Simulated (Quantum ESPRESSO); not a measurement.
# Calcium (Fm-3m): phonons by linear response, part 2 of 3

How does Calcium (Fm-3m) vibrate, and is this structure a minimum?

Quantum ESPRESSO 7.5; DFT PBEsol, scalar-relativistic, plane waves, PseudoDojo norm-conserving pseudopotentials.

So far. Step 2 (A first look): No gap opens on this mesh, so smearing is kept; the start stands at -1.2 GPa. Step 4 (Self-consistent run for the response): The cell stands at -0.016 GPa, close enough for phonons. The relaxed cell has a = 5.453 Å (conventional setting).

### 7. Linear response on the mesh

Linear response treats each wavevector in the unit cell, with no supercell; the 4×4×4 mesh fixes the range of the force constants to be had. The change of the potential is kept for the electron-phonon matrix elements.

ph.in reads:

```
phonons
&inputph
   prefix = 'x'
   outdir = './tmp'
   fildyn = 'x.dyn'
   tr2_ph = 1.0d-18
   alpha_mix(1) = 0.4
   nmix_ph = 8
   ldisp = .true.
   nq1 = 4
   nq2 = 4
   nq3 = 4
   electron_phonon = 'interpolated'
   fildvscf = 'dvscf'
   el_ph_sigma = 0.005
   el_ph_nsigma = 10
/
```

Command:

```
OMP_NUM_THREADS=1 mpirun -n 4 ph.x -nk 4 -in ph.in > ph.out
```

Numbers of over 12 decimals in the logs are rounded to 6 here.

What it wrote:

```text
[banners, grids, parts of the stress and lines that vanish by symmetry left out]
[banner, memory and clock lines left out]
Program PHONON v.7.5

     ./tmp/x.save/

     IMPORTANT: XC functional enforced from input :
     Exchange-correlation= PBESOL
                           (   1   4  10   8   0   0   0)
     Any further DFT definition will be discarded
     Please, verify this is what you really want

     G-vector sticks info

     Reading collected, re-writing distributed wavefunctions in ./tmp/

     Dynamical matrices for ( 4, 4, 4)  uniform grid of q-points
     (   8 q-points):
       N         xq(1)         xq(2)         xq(3)
       1   0.000000000   0.000000000   0.000000000
       2   0.176776695   0.176776695  -0.176776695
[...]
Number and degeneracy of irreps per q-point
       N         xq(1)         xq(2)         xq(3)   N irreps
       1   0.000000000   0.000000000   0.000000000       1
        3
       2   0.176776695   0.176776695  -0.176776695       2
        1   2
[...]
1   2
[...]
1   2
[...]
No degeneracy
[...]
No degeneracy
       7  -0.707106781   0.000000000   0.000000000       2
        1   2
       8  -0.707106781   0.353553391   0.000000000       2
        1   2

     Saving dvscf to file. Distribute only q points, not irreducible representations.

     Calculation of q =    0.0000000   0.0000000   0.0000000

     phonons

     bravais-lattice index     =            0
     lattice parameter (alat)  =       7.2863  a.u.
     unit-cell volume          =     273.5328 (a.u.)^3
     number of atoms/cell      =            1
     number of atomic types    =            1
     kinetic-energy cut-off    =      68.0000  Ry
     charge density cut-off    =     272.0000  Ry
     convergence threshold     =      1.0E-18
     beta                      =       0.4000
     number of iterations used =            8
     Exchange-correlation= PBESOL
                           (   1   4  10   8   0   0   0)

     celldm(1)=    7.28632  celldm(2)=    0.00000  celldm(3)=    0.00000
     celldm(4)=    0.00000  celldm(5)=    0.00000  celldm(6)=    0.00000

     crystal axes: (cart. coord. in units of alat)
               a(1) = (  0.0000  0.7071  0.7071 )
               a(2) = (  0.7071  0.0000  0.7071 )
               a(3) = (  0.7071  0.7071  0.0000 )

     reciprocal axes: (cart. coord. in units 2 pi/alat)
               b(1) = ( -0.7071  0.7071  0.7071 )
               b(2) = (  0.7071 -0.7071  0.7071 )
               b(3) = (  0.7071  0.7071 -0.7071 )

     Atoms inside the unit cell:

     Cartesian axes

     site n.  atom      mass           positions (alat units)
        1  Ca     40.0780   tau(    1) = (    0.00000    0.00000    0.00000  )

     Computing dynamical matrix for
                    q = (   0.0000000   0.0000000   0.0000000 )

     49 Sym.Ops. (with q -> -q+G )

     G cutoff =  365.7846  (  20827 G-vectors)     FFT grid: ( 40, 40, 40)

     number of k points=    72  Marzari-Vanderbilt smearing, width (Ry)=  0.0200

     PseudoPot. # 1 for Ca read from file:
     ./pseudo/Ca.upf
     Pseudo is Norm-conserving + core correction, Zval = 10.0

     Mode symmetry, O_h (m-3m)  point group:

     Atomic displacements:
     There are    1 irreducible representations

     Representation     1      3 modes -  To be done

     Alpha used in Ewald sum =   2.8000

     Representation #   1 modes #   1   2   3

     Self-consistent Calculation
      iter #   1   av.it.:   7.1
      thresh= 1.000E-02 alpha_mix =  0.400 |ddv_scf|^2 =  1.168E-06
      iter #   2   av.it.:  10.8
      thresh= 1.081E-04 alpha_mix =  0.400 |ddv_scf|^2 =  6.061E-08
[...]
End of self-consistent calculation

     Convergence has been achieved

     Number of q in the star =    1
     List of q in the star:
[...]
Diagonalizing the dynamical matrix

     q = (    0.000000000   0.000000000   0.000000000 )

 **************************************************************************
     freq (    1) =      -0.714579 [THz] =     -23.835783 [cm-1]
     freq (    2) =      -0.714579 [THz] =     -23.835783 [cm-1]
     freq (    3) =      -0.714579 [THz] =     -23.835783 [cm-1]
 **************************************************************************

     Mode symmetry, O_h (m-3m)  point group:

     freq (   1-   3) =        -23.8  [cm-1]   --> T_1u G_15  G_4- I
     Electron-phonon interaction  ...

     [... narrower broadenings left out ...]
     Gaussian Broadening:   0.020 Ry, ngauss=   0
     DOS =  8.179954 states/spin/Ry/Unit Cell at Ef=  5.226965 eV
     lambda(    1)= -0.0360   gamma=    0.14 GHz
     lambda(    2)= -0.0370   gamma=    0.15 GHz
     lambda(    3)= -0.0343   gamma=    0.14 GHz
     [... wider broadenings left out ...]

     Number of q in the star =    1
     List of q in the star:
[...]
Calculation of q =    0.1767767   0.1767767  -0.1767767
     [... set-up and bands at k+q left out ...]

     Mode symmetry, C_3v (3m)   point group:

     Atomic displacements:
     There are    2 irreducible representations

     Representation     1      1 modes -  To be done

[...]
Message from routine init_vloc:
     Interpolation table for Vloc re-allocated

     Alpha used in Ewald sum =   2.8000

     Representation #   1 mode #   1

     Self-consistent Calculation

[...]
[... iterations left out ...]
[...]
End of self-consistent calculation

     Convergence has been achieved

     Representation #   2 modes #   2   3

[...]
[... iterations left out ...]
[...]
Convergence has been achieved

[...]
Diagonalizing the dynamical matrix

     q = (    0.176776695   0.176776695  -0.176776695 )

[...]
freq (    1) =       1.448711 [THz] =      48.323790 [cm-1]
     freq (    2) =       1.448711 [THz] =      48.323790 [cm-1]
     freq (    3) =       3.446300 [THz] =     114.956208 [cm-1]
[...]
Mode symmetry, C_3v (3m)   point group:

     freq (   1-   2) =         48.3  [cm-1]   --> E    L_3
     freq (   3-   3) =        115.0  [cm-1]   --> A_1  L_1
     Electron-phonon interaction  ...

     [... narrower broadenings left out ...]
     Gaussian Broadening:   0.020 Ry, ngauss=   0
     DOS =  8.179954 states/spin/Ry/Unit Cell at Ef=  5.226965 eV
     lambda(    1)=  0.1189   gamma=    1.95 GHz
     lambda(    2)=  0.1189   gamma=    1.95 GHz
     lambda(    3)=  0.0783   gamma=    7.27 GHz
     [... wider broadenings left out ...]

[...]
[... set-up and bands at k+q left out ...]

     Mode symmetry, D_3d (-3m)  point group:

[...]
Representation #   1 mode #   1

[...]
Convergence has been achieved

     Representation #   2 modes #   2   3

[...]
Convergence has been achieved

[...]
q = (   -0.353553391  -0.353553391   0.353553391 )

[...]
freq (    1) =       2.242376 [THz] =      74.797604 [cm-1]
     freq (    2) =       2.242376 [THz] =      74.797604 [cm-1]
     freq (    3) =       4.690737 [THz] =     156.466131 [cm-1]
[...]
Mode symmetry, D_3d (-3m)  point group:

     freq (   1-   2) =         74.8  [cm-1]   --> E_u  L_3'
     freq (   3-   3) =        156.5  [cm-1]   --> A_2u L_2'
[...]
lambda(    1)=  0.0242   gamma=    0.95 GHz
     lambda(    2)=  0.0237   gamma=    0.93 GHz
     lambda(    3)=  0.0524   gamma=    9.01 GHz
[...]
Mode symmetry, C_4v (4mm)  point group:

[...]
Convergence has been achieved

     Representation #   2 modes #   2   3

[...]
Convergence has been achieved

[...]
q = (    0.353553391   0.000000000   0.000000000 )

[...]
freq (    1) =       2.672937 [THz] =      89.159595 [cm-1]
     freq (    2) =       2.672937 [THz] =      89.159595 [cm-1]
     freq (    3) =       3.316543 [THz] =     110.627960 [cm-1]
[...]
Mode symmetry, C_4v (4mm)  point group:

     freq (   1-   2) =         89.2  [cm-1]   --> E    G_5 D_5
     freq (   3-   3) =        110.6  [cm-1]   --> A_1  G_1 D_1
[...]
lambda(    1)=  0.0115   gamma=    0.64 GHz
     lambda(    2)=  0.0117   gamma=    0.65 GHz
     lambda(    3)=  0.0596   gamma=    5.12 GHz
[...]
Mode symmetry, C_s (m)     point group:

[...]
Convergence has been achieved

[...]
Convergence has been achieved

[...]
Convergence has been achieved

[...]
q = (   -0.176776695  -0.530330086   0.530330086 )

[...]
freq (    1) =       3.139313 [THz] =     104.716218 [cm-1]
     freq (    2) =       3.510126 [THz] =     117.085201 [cm-1]
     freq (    3) =       4.634715 [THz] =     154.597438 [cm-1]
[...]
Mode symmetry, C_s (m)     point group:

     freq (   1-   1) =        104.7  [cm-1]   --> A''
     freq (   2-   2) =        117.1  [cm-1]   --> A'
     freq (   3-   3) =        154.6  [cm-1]   --> A'
[...]
lambda(    1)=  0.0196   gamma=    1.51 GHz
     lambda(    2)=  0.0215   gamma=    2.07 GHz
     lambda(    3)=  0.0380   gamma=    6.38 GHz
[...]
Mode symmetry, C_2v (mm2)  point group:

[...]
Convergence has been achieved

[...]
Convergence has been achieved

[...]
Convergence has been achieved

[...]
q = (    0.000000000  -0.353553391   0.353553391 )

[...]
freq (    1) =       2.131031 [THz] =      71.083531 [cm-1]
     freq (    2) =       3.701947 [THz] =     123.483670 [cm-1]
     freq (    3) =       4.099436 [THz] =     136.742472 [cm-1]
[...]
Mode symmetry, C_2v (mm2)  point group:

     freq (   1-   1) =         71.1  [cm-1]   --> B_1  D_3  S_3
     freq (   2-   2) =        123.5  [cm-1]   --> B_2  D_4  S_4
     freq (   3-   3) =        136.7  [cm-1]   --> A_1  D_1  S_1
[...]
lambda(    1)=  0.0831   gamma=    2.95 GHz
     lambda(    2)=  0.0065   gamma=    0.70 GHz
     lambda(    3)=  0.1059   gamma=   13.90 GHz
[...]
Calculation of q =   -0.7071068   0.0000000   0.0000000
     [... set-up and bands at k+q left out ...]

     Mode symmetry, D_4h(4/mmm) point group:

     Atomic displacements:
     There are    2 irreducible representations

[...]
Alpha used in Ewald sum =   2.8000

     Representation #   1 mode #   1

[...]
Convergence has been achieved

     Representation #   2 modes #   2   3

[...]
Convergence has been achieved

[...]
Diagonalizing the dynamical matrix

     q = (   -0.707106781   0.000000000   0.000000000 )

[...]
freq (    1) =       3.867379 [THz] =     129.001894 [cm-1]
     freq (    2) =       3.867379 [THz] =     129.001894 [cm-1]
     freq (    3) =       5.063916 [THz] =     168.914057 [cm-1]
[...]
Mode symmetry, D_4h(4/mmm) point group:

     freq (   1-   2) =        129.0  [cm-1]   --> E_u  X_5' M_5'
     freq (   3-   3) =        168.9  [cm-1]   --> A_2u X_4' M_4'
     Electron-phonon interaction  ...

     [... narrower broadenings left out ...]
     Gaussian Broadening:   0.020 Ry, ngauss=   0
     DOS =  8.179954 states/spin/Ry/Unit Cell at Ef=  5.226965 eV
     lambda(    1)=  0.0062   gamma=    0.72 GHz
     lambda(    2)=  0.0058   gamma=    0.68 GHz
     lambda(    3)=  0.0299   gamma=    5.99 GHz
     [... wider broadenings left out ...]

[...]
Calculation of q =   -0.7071068   0.3535534   0.0000000
     [... set-up and bands at k+q left out ...]

     Mode symmetry, D_2d (-42m) point group:

     Atomic displacements:
     There are    2 irreducible representations

     Representation     1      1 modes -  To be done

     Representation     2      2 modes -  To be done

     Alpha used in Ewald sum =   2.8000

     Representation #   1 mode #   1

     Self-consistent Calculation

[...]
[... iterations left out ...]
[...]
End of self-consistent calculation

     Convergence has been achieved

     Representation #   2 modes #   2   3

     Self-consistent Calculation

      iter #   1   av.it.:   7.5
      thresh= 1.000E-02 alpha_mix =  0.400 |ddv_scf|^2 =  1.319E-05

      [... iterations left out ...]
      iter #  10   av.it.:  11.8
      thresh= 4.249E-10 alpha_mix =  0.400 |ddv_scf|^2 =  1.405E-19

     End of self-consistent calculation

     Convergence has been achieved

     Number of q in the star =    6
     List of q in the star:
[...]
Diagonalizing the dynamical matrix

     q = (   -0.707106781   0.353553391   0.000000000 )

 **************************************************************************
     freq (    1) =       3.240767 [THz] =     108.100351 [cm-1]
     freq (    2) =       4.510913 [THz] =     150.467851 [cm-1]
     freq (    3) =       4.510913 [THz] =     150.467851 [cm-1]
 **************************************************************************

     Mode symmetry, D_2d (-42m) point group:

     freq (   1-   1) =        108.1  [cm-1]   --> B_2  X_3  W_2
     freq (   2-   3) =        150.5  [cm-1]   --> E    X_5  W_3
     Electron-phonon interaction  ...

     [... narrower broadenings left out ...]
     Gaussian Broadening:   0.020 Ry, ngauss=   0
     DOS =  8.179954 states/spin/Ry/Unit Cell at Ef=  5.226965 eV
     lambda(    1)=  0.0315   gamma=    2.58 GHz
     lambda(    2)=  0.0126   gamma=    2.00 GHz
     lambda(    3)=  0.0126   gamma=    2.00 GHz
     [... wider broadenings left out ...]

     Number of q in the star =    6
     List of q in the star:
[...]
5   0.353553391   0.000000000  -0.707106781
          6  -0.353553391   0.000000000   0.707106781


[key lines of the parts left out:]
the Fermi energy is     5.2427 ev
```

It took 54 min on 4 MPI ranks of Intel Xeon at 2.70GHz, shared host; 3.6 h of CPU time.

Numbers from this step:

```yaml
largest_acoustic_frequency_at_the_zone_centre_before_the_sum_rule: -23.84 cm⁻¹
lowest_mode_on_the_q_mesh_acoustic_ones_at_the_zone_centre_apart: 48.32 cm⁻¹
```

Frequencies (cm⁻¹) at each irreducible wavevector; negative means imaginary. Frequencies by wavevector:

```csv
q (fractions),star,mode 1,mode 2,mode 3
0 0 0,1,-23.84,-23.84,-23.84
0 0 0.25,8,48.32,48.32,115
0 0 -0.5,4,74.8,74.8,156.5
0 0.25 0.25,6,89.16,89.16,110.6
0 0.25 -0.5,24,104.7,117.1,154.6
0 0.25 -0.25,12,71.08,123.5,136.7
0 -0.5 -0.5,3,129,129,168.9
0.25 -0.5 -0.25,6,108.1,150.5,150.5
```

Couplings of single modes at a Gaussian broadening of 0.02 Ry, as ph.x prints them; it sets λ to zero for modes under 20 cm⁻¹. Mode couplings:

```csv
q (fractions),mode,frequency (cm⁻¹),λ,linewidth γ (GHz)
0 0 0.25,1,48.32,0.1189,1.95
0 0 0.25,2,48.32,0.1189,1.95
0 0 0.25,3,115,0.0783,7.27
0 0 -0.5,1,74.8,0.0242,0.95
0 0 -0.5,2,74.8,0.0237,0.93
0 0 -0.5,3,156.5,0.0524,9.01
0 0.25 0.25,1,89.16,0.0115,0.64
0 0.25 0.25,2,89.16,0.0117,0.65
0 0.25 0.25,3,110.6,0.0596,5.12
0 0.25 -0.5,1,104.7,0.0196,1.51
0 0.25 -0.5,2,117.1,0.0215,2.07
0 0.25 -0.5,3,154.6,0.038,6.38
0 0.25 -0.25,1,71.08,0.0831,2.95
0 0.25 -0.25,2,123.5,0.0065,0.7
0 0.25 -0.25,3,136.7,0.1059,13.9
0 -0.5 -0.5,1,129,0.0062,0.72
0 -0.5 -0.5,2,129,0.0058,0.68
0 -0.5 -0.5,3,168.9,0.0299,5.99
0.25 -0.5 -0.25,1,108.1,0.0315,2.58
0.25 -0.5 -0.25,2,150.5,0.0126,2
0.25 -0.5 -0.25,3,150.5,0.0126,2
```

The acoustic modes at Γ come out as far as 23.8 cm⁻¹ from zero, where they should vanish, a sizeable error of basis and grid or of the response kernel of this functional.

### 8. Fourier transform to real space

The dynamical matrices of the mesh are Fourier-transformed to force constants in real space.

q2r.in reads:

```
&input
   fildyn = 'x.dyn'
   zasr = 'crystal'
   flfrc = 'x.fc'
   la2F = .true.
/
```

Command:

```
q2r.x < q2r.in > q2r.out
```

What it wrote:

```text
[banners, grids, parts of the stress and lines that vanish by symmetry left out]
[banner, memory and clock lines left out]
Program Q2R v.7.5

  reading grid info from file x.dyn0

  reading force constants from file x.dyn1
  Dielectric Tensor not found
  nqs=            1
 q=   0.00000000  0.00000000  0.00000000
  reading force constants from file x.dyn2
  nqs=            8
 q=   0.17677670  0.17677670 -0.17677670
[...]
reading force constants from file x.dyn7
  nqs=            3
[...]
reading force constants from file x.dyn8
  nqs=            6
[...]
q=   0.35355339 -0.00000000 -0.70710678
 q=  -0.35355339 -0.00000000  0.70710678

      q-space grid ok, #points =   64

      fft-check success (sum of imaginary terms < 10^-12)

   Preparing gamma for a2F

 Broadening =      0.005
      q-space grid ok, #points =   64

      fft-check success (sum of imaginary terms < 10^-12)

 Broadening =      0.010
[...]
Broadening =      0.045
      q-space grid ok, #points =   64

      fft-check success (sum of imaginary terms < 10^-12)

 Broadening =      0.050
      q-space grid ok, #points =   64

      fft-check success (sum of imaginary terms < 10^-12)
```

Wall time 0.79 s (1 thread).

### 9. Dispersion

From the force constants any wavevector is cheap; points of the mesh come back as solved, but for the sum rule and, in polar crystals, the LO-TO term at Γ; the rest is interpolation.

matdyn.in reads:

```
&input
   asr = 'crystal'
   flfrc = 'x.fc'
   flfrq = 'x.freq'
   flvec = 'x.modes'
   q_in_band_form = .true.
   q_in_cryst_coord = .true.
/
8
  0.0000000   0.0000000   0.0000000  12  ! GAMMA
  0.5000000  -0.0000000   0.5000000  12  ! X
  0.6250000   0.2500000   0.6250000   1  ! U
  0.3750000   0.3750000   0.7500000  12  ! K
  0.0000000   0.0000000   0.0000000  12  ! GAMMA
  0.5000000   0.5000000   0.5000000  12  ! L
  0.5000000   0.2500000   0.7500000  12  ! W
  0.5000000  -0.0000000   0.5000000   1  ! X
```

Command:

```
matdyn.x -in matdyn.in > matdyn.out
```

What it wrote:

```text
[banner, memory and clock lines left out]
Program MATDYN v.7.5

 mass for atomic type   1 not given; uses mass from file x.fc
 Norm of the difference between old and new effective charges:    0.000000

 Norm of the difference between old and new force-constants:   0.000373127

     Message from routine matdyn:
     Z* not found in file x.fc, TO-LO splitting at q=0 will be absent!
     Message from routine matdyn:
     Z* not found in file x.fc, TO-LO splitting at q=0 will be absent!

Note: The following floating-point exceptions are signalling: IEEE_UNDERFLOW_FLAG
```

The job ended after 0.7 s (1 thread).

Read from the output:

| Item | Value |
| --- | --- |
| lowest frequency on the path | 0 cm⁻¹ |
| mean frequency | 111.8 cm⁻¹ |
| Debye temperature (second moment) | 217 K |
| logarithmic mean frequency | 105.5 cm⁻¹ |

Matdyn.x, sum rule crystal. The phonon branches at the labelled points (cm⁻¹):

```csv
point,branch 1,branch 2,branch 3
Γ,0,0,0
X,129,129,169
U,112,136,158
jump to K,112,136,158
Γ,0,0,0
L,75,75,156
W,108,150,150
X,129,129,169
```

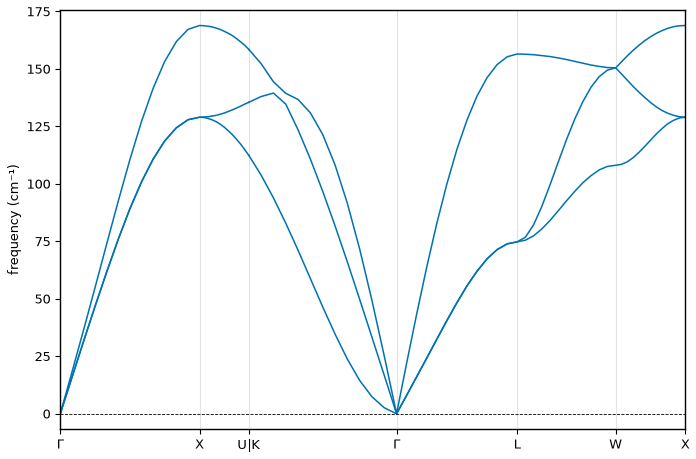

Phonon branches along the path.

Lowest modes at the softest wavevector of the mesh; phase exp(i q.(R + tau)). Modes at q = (0.000, 0.250, 0.000):

```csv
mode,frequency (cm⁻¹)
1,48.3
2,48.3
3,115.0
```

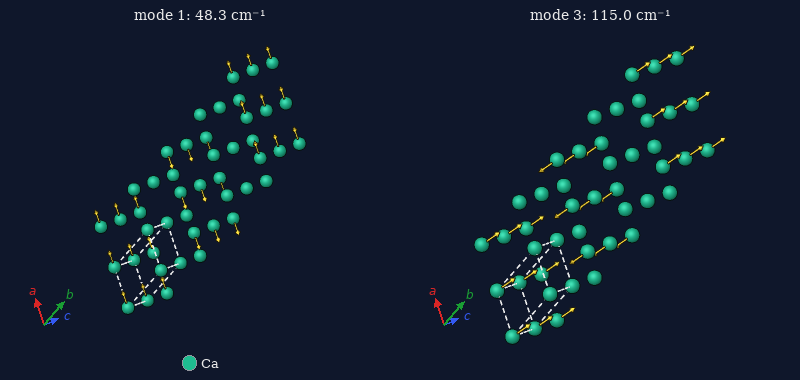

Displacement patterns of modes 1 and 3 at q = (0.000, 0.250, 0.000); arrows are exaggerated. 2×4×2 cells are drawn. The axes are those of the cell as run, not the conventional ones. Some periodic images of atoms are drawn too.

Force constants by pair (phonopy on the run's constants); pairs near half the supercell's span include their periodic images. Pair force constants, by row:

```csv
atom,neighbour,distance (Å),third of the trace (eV/Å²),along the pair's line (eV/Å²)
Ca1,itself,0,2.008,–
Ca1,Ca,3.856,-0.1859,-0.5122
Ca1,Ca,5.453,0.0437,0.1261
Ca1,Ca,6.678,-0.0032,-0.019
```

Harmonic mean-square displacement, third of the trace. Mean-square displacements:

```csv
T (K),Ca1 U_eq (Å²)
0,0.00438
100,0.01025
300,0.02818
600,0.05585
```

Mode patterns, pair constants, displacements and means over the zone were worked out by phonopy from the force constants of q2r.x.

All branches are real along the path.

(Continued in part 3 of 3.)

[Host names and launcher messages were left out of these logs when they were recorded.]

[Logs are printed without paths, hosts, clocks, repeated set-up lines and the standing remarks that a program may print on its own settings, such as how far it seeks lower states.]

[Hosts, paths, dates, database ids (printed as entryN), source tags and the programs' standing remarks are cut or masked in the printed files.]
